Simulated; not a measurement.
## Field-gradient calculation, with input and output: MgMn₃Cd₂O₈ (part 1 of 2)

System: MgMn₃Cd₂O₈ (C2/m, 14 atoms in the cell).
Method: DFT, PBE, plane-wave PAW, default files, scalar-relativistic, spin-polarised.

The structure derives from a Materials Project entry. Figures and captions count atoms from 1; the log counts them from 0 in places.

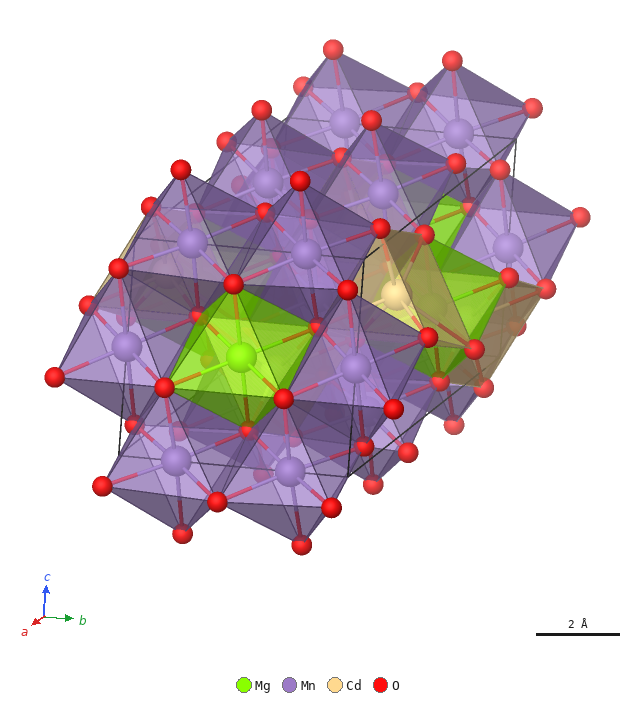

Figure 1. The structure (polyhedral view of the cell 2 times as large as that of the calculation, set on its symmetry axes, seen slightly off an axis; polyhedra are completed across the faces of the cell).

## Input
```yaml
crystal:
  lattice:
    - [5.6738337594, -2.9456093869, 0.0]
    - [5.6738337594, 2.9456093869, 0.0]
    - [-1.2137111867, 0.0, 5.1783481812]
  atoms:
    - { symbol: Mg, position: [0.5, 0.5, 0.5] }
    - { symbol: Mn, position: [0.0, 0.0, 0.5], spin: 4.0 }
    - { symbol: Mn, position: [0.7488625, 0.2511375, 0.0], spin: 4.0 }
    - { symbol: Mn, position: [0.2511375, 0.7488625, 0.0], spin: 4.0 }
    - { symbol: Cd, position: [0.752052, 0.752052, 0.699625] }
    - { symbol: Cd, position: [0.247948, 0.247948, 0.300375] }
    - { symbol: O, position: [0.408845, 0.408845, 0.113618] }
    - { symbol: O, position: [0.591155, 0.591155, 0.886382] }
    - { symbol: O, position: [0.9029145, 0.9029145, 0.087674] }
    - { symbol: O, position: [0.0970855, 0.0970855, 0.912326] }
    - { symbol: O, position: [0.340595, 0.861102, 0.391204] }
    - { symbol: O, position: [0.861102, 0.340595, 0.391204] }
    - { symbol: O, position: [0.138898, 0.659405, 0.608796] }
    - { symbol: O, position: [0.659405, 0.138898, 0.608796] }
magnetization:
  spin_polarized: true
kpoints:
  mp_grid: { grid: [6, 6, 6] }
scf:
  occupations: { method: fermi_dirac, width: 0.05 }
hamiltonian:
  xc: pbe
  pseudopotentials: { kind: paw }
output:
  forces: true
  stress: true
  populations: true
  efg:
    quadrupole_moments_barn: { Mg: 0.1994, Mn: 0.33, O: -0.02558 }
    contact_densities: true
```

Machine: 1 thread of Arm Neoverse V2, 112 GiB of memory available, shared host.

Launch command:
```bash
dft run input.yaml --threads 1 --pin off --max-ram 3072MiB --backend cpu --events-out ev --progress --plain --runs-dir out
```

## The program's output
```
Cd: output.efg is read without spin–orbit coupling, which moves field gradients at and beside such atoms by some per cent and up to a factor of two; PAW files take it under magnetization.noncollinear and magnetization.spin_orbit
Engine: dft, aarch64-unknown-linux-gnu
Pseudopotentials: kind: paw
Pseudopotential: Mg, paw, valence charge 10, recommended cutoff 420 eV (normal), Mg.paw
Pseudopotential: Mn, paw, valence charge 15, recommended cutoff 420 eV (normal), Mn.paw
Pseudopotential: Cd, paw, valence charge 20, recommended cutoff 420 eV (normal), Cd.paw
Pseudopotential: O, paw, valence charge 6, recommended cutoff 420 eV (normal), O.paw
Functional definition: PBE
  parameter kappa = 0.804
  parameter beta = 0.06672455060314922
  exchange = pbe_x(kappa = kappa, mu = beta*pi^2/3)
  correlation = pbe_c(beta = beta)
Crystal: 14 atoms, lattice volume = 173.090 Å³
Basis set: ecut = 420 eV, 3399 PW (Γ), exchange–correlation on 90×90×72 points (8 copies of the dense FFT grid, shifted against one another)
Bands: 93, of which v1, the nominal top of the filled ones, is band 72 counted from 1 (71 counted from 0)
Symmetry: 4 space group operations
Space group: C2/m (ITA 12), of the structure as read, at distance tolerance 5.6e-5 Å
Magnetic group: BNS 12.58 (UNI 65), of the structure as read, at distance tolerance 5.6e-5 Å
k-points: 68 of 216
Non-local potential: Mg, projectors of the file, l = 0: 3, l = 1: 2, l = 2: 1
Non-local potential: Mn, projectors of the file, l = 0: 3, l = 1: 2, l = 2: 3, l = 3: 1
Non-local potential: Cd, projectors of the file, l = 0: 3, l = 1: 2, l = 2: 2, l = 3: 1
Non-local potential: O, projectors of the file, l = 0: 2, l = 1: 2, l = 2: 1
PAW form: soft (Blöchl's): semilocal exchange-correlation on the pseudo side does not see the compensation charge
PAW one-centre angular grid: Mg, 110 points (default); XC on 64 Gauss nodes
PAW one-centre angular grid: Mn, 590 points (default); XC on 64 Gauss nodes
PAW one-centre angular grid: Cd, 590 points (default); XC on 64 Gauss nodes
PAW one-centre angular grid: O, 110 points (default); XC on 64 Gauss nodes
Initial density: superposition of atomic densities (chi_scale 0.1, normalization cell, long waves kept (reshape's long-wave potential 0.10 eV rms))
Starting moments: Σ|m| = 12 μB on 3 of 14 sites
Initial wavefunctions: pseudopotential atomic-orbital guess
Functional: x = pbe(κ = 0.804, μ = 0.2195149727645171), c = pbe(β = 0.06672455060314922)
SCF iter   1: F=—  HF=-34672.843714 eV  |F-HF|=—  |Δ(HF+E_count)|=         —  Δρ=6.07e-2 (↑6.07e-2 ↓5.05e-2)  dr2=1.59e1  dr2_m=7.08e-1  M=10.996 μB ∫|m|=11.473 μB  β_m=0.30  ethr=3.10e-3  ⟨swp⟩=5.8  Hψ=42772  notcnv=0  defer=323
Mixer restart at iter 1: flushing history
preconditioner: auto → Kerker (q_TF=auto, 2.643 Å⁻¹)  [metal: Δε(μ)=0.003 eV  Ē_g=12.158 eV  σ=0.050 eV  W_gap=0.02  n_scr=58 (ndim 8)  ℏωp=27.5 eV  f_vac=0.076  D(μ)=3.16/eV (n_scr^D=18)]
spin=Collinear: Kerker preconditioning applied to the charge; magnetization (m = ρ↑ − ρ↓) channel mixes plain (no charge-response kernel on spin).
SCF iter   2: F=—  HF=-34671.867519 eV  |F-HF|=—  |Δ(HF+E_count)|=   9.76e-1  Δρ=3.32e-2 (↑3.32e-2 ↓2.89e-2)  dr2=5.07e0  dr2_m=3.70e-1  M=10.999 μB ∫|m|=11.403 μB  β_m=0.45  ethr=3.10e-3  ⟨swp⟩=2.6  Hψ=23235  notcnv=0  defer=1104
SCF iter   3: F=—  HF=-34671.299232 eV  |F-HF|=—  |Δ(HF+E_count)|=   5.68e-1  Δρ=1.24e-2 (↑1.24e-2 ↓1.24e-2)  dr2=1.27e0  dr2_m=6.57e-2  M=11.000 μB ∫|m|=11.340 μB  β_m=0.59  ethr=3.10e-3  ⟨swp⟩=2.0  Hψ=20907  notcnv=0  defer=1101
SCF iter   4: F=—  HF=-34671.131037 eV  |F-HF|=—  |Δ(HF+E_count)|=   1.68e-1  Δρ=5.84e-3 (↑5.84e-3 ↓4.13e-3)  dr2=3.48e-1  dr2_m=5.99e-3  M=11.000 μB ∫|m|=11.295 μB  β_m=0.73  ethr=8.90e-4  ⟨swp⟩=2.3  Hψ=18537  notcnv=0  defer=1095
SCF iter   5: F=—  HF=-34671.101627 eV  |F-HF|=—  |Δ(HF+E_count)|=   2.94e-2  Δρ=4.60e-3 (↑4.60e-3 ↓3.20e-3)  dr2=1.46e-1  dr2_m=4.32e-3  M=11.000 μB ∫|m|=11.279 μB  β_m=0.76  ethr=2.43e-4  ⟨swp⟩=2.2  Hψ=17486  notcnv=0  defer=1097
SCF iter   6: F=—  HF=-34671.103268 eV  |F-HF|=—  |Δ(HF+E_count)|=   1.64e-3  Δρ=2.61e-3 (↑2.61e-3 ↓1.86e-3)  dr2=4.99e-2  dr2_m=1.89e-3  M=11.000 μB ∫|m|=11.285 μB  β_m=0.77  ethr=1.02e-4  ⟨swp⟩=2.0  Hψ=21822  notcnv=0  defer=1097
SCF iter   7: F=—  HF=-34671.105273 eV  |F-HF|=—  |Δ(HF+E_count)|=   2.01e-3  Δρ=1.27e-3 (↑1.27e-3 ↓7.65e-4)  dr2=1.07e-2  dr2_m=2.56e-4  M=11.000 μB ∫|m|=11.287 μB  β_m=0.88  ethr=3.49e-5  ⟨swp⟩=2.1  Hψ=18957  notcnv=0  defer=1103
SCF iter   8: F=—  HF=-34671.110257 eV  |F-HF|=—  |Δ(HF+E_count)|=   4.98e-3  Δρ=1.00e-3 (↑1.00e-3 ↓6.48e-4)  dr2=4.64e-3  dr2_m=1.31e-4  M=11.000 μB ∫|m|=11.290 μB  β_m=0.82  ethr=7.49e-6  ⟨swp⟩=2.0  Hψ=19800  notcnv=0  defer=1102
SCF iter   9: F=—  HF=-34671.110577 eV  |F-HF|=—  |Δ(HF+E_count)|=   3.20e-4  Δρ=4.73e-4 (↑4.73e-4 ↓3.22e-4)  dr2=8.13e-4  dr2_m=7.41e-5  M=11.000 μB ∫|m|=11.289 μB  β_m=0.83  ethr=3.25e-6  ⟨swp⟩=2.0  Hψ=21449  notcnv=0  defer=1103
SCF iter  10: F=—  HF=-34671.110909 eV  |F-HF|=—  |Δ(HF+E_count)|=   3.33e-4  Δρ=2.61e-4 (↑2.61e-4 ↓1.11e-4)  dr2=2.10e-4  dr2_m=1.27e-5  M=11.000 μB ∫|m|=11.288 μB  β_m=0.84  ethr=5.69e-7  ⟨swp⟩=2.0  Hψ=20712  notcnv=0  defer=1103
SCF iter  11: F=—  HF=-34671.110937 eV  |F-HF|=—  |Δ(HF+E_count)|=   2.81e-5  Δρ=9.65e-5 (↑9.65e-5 ↓5.83e-5)  dr2=5.00e-5  dr2_m=1.17e-6  M=11.000 μB ∫|m|=11.289 μB  β_m=0.88  ethr=1.47e-7  ⟨swp⟩=2.0  Hψ=19992  notcnv=0  defer=1103
SCF iter  12: F=—  HF=-34671.110949 eV  |F-HF|=—  |Δ(HF+E_count)|=   1.17e-5  Δρ=3.64e-5 (↑3.64e-5 ↓2.83e-5)  dr2=9.79e-6  dr2_m=1.24e-7  M=11.000 μB ∫|m|=11.289 μB  β_m=0.94  ethr=3.50e-8  ⟨swp⟩=2.0  Hψ=20736  notcnv=0  defer=1103
SCF iter  13: F=—  HF=-34671.110951 eV  |F-HF|=—  |Δ(HF+E_count)|=   2.10e-6  Δρ=2.75e-5 (↑2.75e-5 ↓1.93e-5)  dr2=2.90e-6  dr2_m=1.41e-7  M=11.000 μB ∫|m|=11.289 μB  β_m=0.96  ethr=6.85e-9  ⟨swp⟩=2.0  Hψ=21830  notcnv=0  defer=1103
SCF iter  14: F=—  HF=-34671.110951 eV  |F-HF|=—  |Δ(HF+E_count)|=   2.75e-7  Δρ=1.20e-5 (↑1.20e-5 ↓1.11e-5)  dr2=9.67e-7  dr2_m=2.37e-9  M=11.000 μB ∫|m|=11.289 μB  β_m=0.85  ethr=2.03e-9  ⟨swp⟩=2.0  Hψ=18397  notcnv=0  defer=1103
SCF iter  15: F=—  HF=-34671.110951 eV  |F-HF|=—  |Δ(HF+E_count)|=   5.73e-8  Δρ=8.00e-6 (↑8.00e-6 ↓4.35e-6)  dr2=2.90e-7  dr2_m=8.10e-9  M=11.000 μB ∫|m|=11.289 μB  β_m=0.79  ethr=6.76e-10  ⟨swp⟩=2.0  Hψ=16842  notcnv=0  defer=1103
SCF iter  16: F=—  HF=-34671.110951 eV  |F-HF|=—  |Δ(HF+E_count)|=   1.04e-8  Δρ=4.87e-6 (↑4.87e-6 ↓1.53e-6)  dr2=5.64e-8  dr2_m=6.57e-9  M=11.000 μB ∫|m|=11.289 μB  β_m=0.84  ethr=6.99e-11  ⟨swp⟩=11.9  Hψ=51666  notcnv=0
SCF iter  17: F=-34671.110951 eV  HF=-34671.110951 eV  |F-HF|=2.19e-8  |Δ(HF+E_count)|=   9.74e-9  Δρ=2.75e-6 (↑2.75e-6 ↓1.42e-6)  dr2=3.38e-8  dr2_m=1.13e-9  M=11.000 μB ∫|m|=11.289 μB  ethr=3.94e-11  ⟨swp⟩=2.0  Hψ=35476  notcnv=0
SCF 1 converged in 17 iterations: F = -34671.110951 eV  dr2 = 3.38e-8
  greatest PAW one-centre occupation: 1.002 electrons in one spin orbital (limit 2), on the Mn atom at site 1 (counted from 0), in its partial waves of l = 1
```

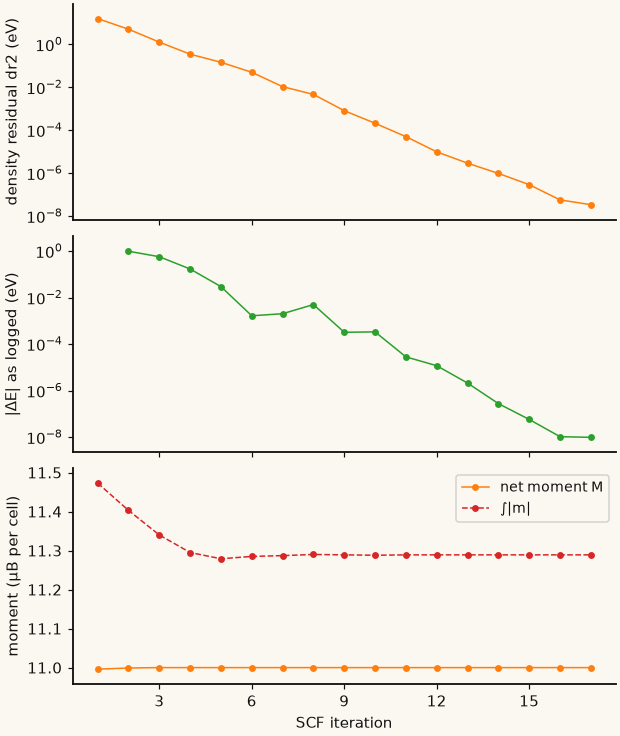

Figure 2. Convergence of the self-consistent field: density residual dr2, size of the energy change and magnetic moment against the SCF iteration. The residual falls at every step. The net moment stays at 11.0 μB per cell.

```
WARN: an SCF from ferrimagnetic starting moments (0.00, 4.00, -4.00, 4.00, 0.00, 0.00, 0.00, 0.00, 0.00, 0.00, 0.00, 0.00, 0.00, 0.00 Bohr magnetons, atom by atom) was not made, by what the run has read of turns of its moments that order reads lower: the deck asks for what bars it, or types moments that do (magnetization.spin_polarized, in the input reference, names some of the keys), or the run goes by scf.lower_state_search: light, the default, which as a rule tries one only behind a close that has lost an order of both signs, or on which an open d or half-filled 4f shell of a PAW file has lost a moment that was set nearer to Hund's than to what is left; or, under a Hubbard U, one that names an f shell that the input leaves bare beside given moments, or a larger moment for a shell of low spin that is given one. standard, with a start from the atoms, tries one behind each close (in a relaxation, ahead of its steps or at their end). To set out from that order, type those moments (crystal.atoms[].spin; where shells were raised to Hund's moment, beside crystal.symmetry.detect: false) under scf.lower_state_search: light. The bands of the close that named these starting moments, or of the one ahead of a search that led to it (under cold or Methfessel-Paxton smearing those of the Gaussian ahead of it) read a cost of -34.20 meV for the turn to them, carried on from a small turn (-34.20 by the pairs of d shells alone)
SCF converged after 17 iterations
Magnetization: 10.9998 μB (76.9999 up, 66.0001 down)
Absolute magnetization: 11.3092 μB (∫|ρ↑−ρ↓|, with the PAW one-centre terms)
Spin contamination: 0.1652 ħ² per cell (⟨S²⟩ above its minimum at these occupations)
Per-site moments (μB) at R_I (Å): [(0.005529412359315202, 0.8551234938369734), (3.24263423261423, 0.8189529483705104), (2.9468386702720935, 0.8098644336070963), (2.9468386702720935, 0.8098644336070963), (0.01704644688161334, 0.9359224951943578), (0.017046446881613206, 0.9359224951943583), (0.040937212623521894, 0.8114722463805607), (0.04093721262352243, 0.8114722463805609), (0.06099134390521947, 0.8098644336070963), (0.06099134390521908, 0.8098644336070963), (0.013779356651871532, 0.8189529483705104), (0.013779356651871171, 0.8189529483705104), (0.013779356651871454, 0.8189529483705105), (0.013779356651871492, 0.8189529483705105)]
Free energy (F): -34671.110951 eV
Harris-Foulkes:  -34671.110951 eV  (|F-HF|=2.19e-8)
Internal energy: -34671.079681 eV  (E = F + TS)
E sigma→0 (E₀):  -34671.095316 eV
Entropy (-TS):   -0.031270 eV (-2.234 meV/atom)
Fermi energy:    10.137797 eV
--- Per-component energies (eV) ---
  E_band       = -2173.945145
  E_kinetic    = 3373.893703
  E_local      = -18282.612991  (includes V_loc(G=0)·N_el)
  E_nonlocal   = 1279.822132
  E_hartree    = 7700.323653
  E_xc         = -1307.188738
  E_vxc        = -1661.474652  (∫ρ·V_xc dr)
  E_paw        = -13622.438653  (= ΣΔE_a)
  E_vpaw       = -2284.244454  (= ΣTr[D̂ρ^β])
  E_aug_tail   = 0.019252  (compensation charges beyond the density's cutoff)
  E_ewald      = -13812.898038
  E_smearing   = -0.031270  (= −TS)
  E_closure    = -0.000000  (closes the sum)
  Σ components = -34671.110951   (vs F -34671.110951, Δ=0.00e0)
--- Forces (eV/Å), atoms counted from 1 ---
  atom   1  Mg     0.00000000     0.00000000     0.00000000
  atom   2  Mn     0.00000000     0.00000000     0.00000000
  atom   3  Mn     0.00000000    -0.06173300    -0.00000000
  atom   4  Mn    -0.00000000     0.06173300     0.00000000
  atom   5  Cd     0.09849723     0.00000000     0.00864472
  atom   6  Cd    -0.09849723    -0.00000000    -0.00864472
  atom   7  O      0.36007141    -0.00000000    -0.26016078
  atom   8  O     -0.36007141     0.00000000     0.26016078
  atom   9  O      0.43195944     0.00000000    -0.10157472
  atom  10  O     -0.43195944     0.00000000     0.10157472
  atom  11  O     -0.30283849     0.27350386    -0.17883893
  atom  12  O     -0.30283849    -0.27350386    -0.17883893
  atom  13  O      0.30283849     0.27350386     0.17883893
  atom  14  O      0.30283849    -0.27350386     0.17883893
  max |Σ_I F_I| component: 1.11e-16 eV/Å
--- Stress (GPa, compression-positive) ---
       -3.283972       0.000000       0.781450
        0.000000      -5.357906      -0.000000
        0.781448      -0.000000      -3.357391
  P = ⅓ Tr σ = -3.9998 GPa (-39.998 kbar)
```

The run behind this (14 atoms in its input) took 5.4 min of wall time on one thread of Arm Neoverse V2. The machine was shared, so the time is rough. The program was a development build.
